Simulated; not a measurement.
# V_F in LiTaF₆ by LDA and r²SCAN

An F vacancy (V_F) in LiTaF₆ (R3̄), in a supercell of 64 atoms, run with LDA and with r²SCAN, both on LDA geometries, the first with 2 × 2 × 2 k-points, the second with the zone centre alone. Chemical potentials are those of the pure elements in each functional. For F this is the F-rich limit, where the defect costs the most; other conditions shift all charge states alike. Each panel has its own valence edge at zero. The table lists the levels that lie inside the gap in both.

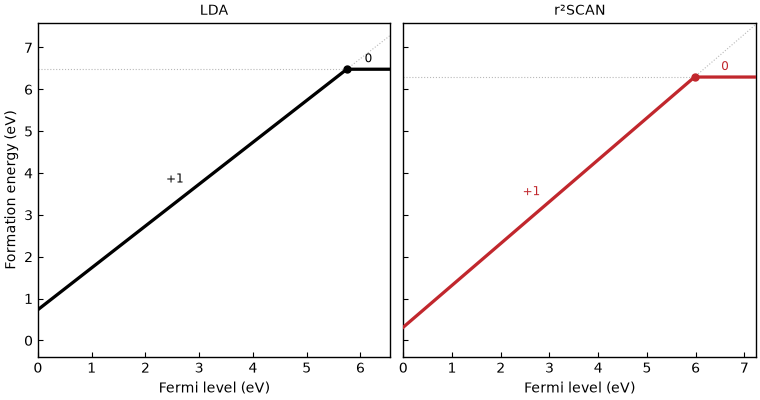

| level above the valence edge (eV) | LDA | r²SCAN |
| --- | --- | --- |
| ε(+1/0) | 5.75 | 5.98 |
| gap | 6.56 | 7.23 |

The gap opens from 6.56 eV in LDA to 7.23 eV in r²SCAN. Through the gap the lowest state goes +1 → 0 in both. ε(+1/0) moves up by 0.23 eV, counted from each one's valence edge. The k-points differ too, so differences of a tenth of an eV needn't come from the functional. Charge states from +1 to −1 were run. Charges whose carriers would sit in a band of the host aren't drawn. Dotted lines continue the other charge states. The host's structure is taken as given; whether LiTaF₆ has it at room conditions isn't tested.

Unless a measurement is named, the values are calculated.

Wall times in the study that this comes from, which may hold more runs than are used here, all on 4 threads of Arm Neoverse V2, shared host:

| run | level | formula | atoms | charge | k-mesh | cutoff | runs | wall time |
| --- | --- | --- | --- | --- | --- | --- | --- | --- |
| cell relaxation | LDA | LiTaF6 | 8 | 0 | 7×7×7 | 420 eV | 1 | 33 s |
| DFPT phonons | LDA | LiTaF6 | 8 | 0 | 6×6×6 | 420 eV | 1 | 1.9 min |
| relaxation of atoms | LDA | Li8Ta8F47 | 63 | -1 to +1 | 1×1×1 | 420 eV | 2 | 34 to 74 s each |
| relaxation of atoms | LDA, spin-polarised | Li8Ta8F47 | 63 | 0 | 1×1×1 | 420 eV | 1 | 97 s |
| relaxation of atoms and bands | LDA | LiTaF6 | 8 | 0 | 2×2×2 | 420 eV | 1 | 5.5 s |
| SCF | LDA | Li8Ta8F47 | 63 | -1 to +1 | 2×2×2 | 420 eV | 2 | 67 to 89 s each |
| SCF and fields at the nuclei | LDA, spin-polarised | Li8Ta8F47 | 63 | 0 | 2×2×2 | 420 eV | 1 | 3.2 min |
| SCF and bands | LDA | LiTaF6 | 8 | 0 | 4×4×4 | 420 eV | 1 | 6.6 s |
| place-levels (post-processing) | LDA | Li8Ta8F47 | 63 | 0 | – | – | 1 | 0.18 s |
| SCF | r2SCAN | Li8Ta8F47 | 63 | -1 to +1 | 1×1×1 | 500 eV | 2 | 13 to 20 s each |
| SCF | r2SCAN, spin-polarised | Li8Ta8F47 | 63 | 0 | 1×1×1 | 500 eV | 1 | 51 s |
| SCF and bands | r2SCAN | LiTaF6 | 8 | 0 | 2×2×2 | 500 eV | 1 | 9.6 s |
| place-levels (post-processing) | r2SCAN | Li8Ta8F47 | 63 | 0 | – | – | 1 | 0.16 s |

Each time is that of one step. Some steps read the files of earlier runs, which need not all be listed here.
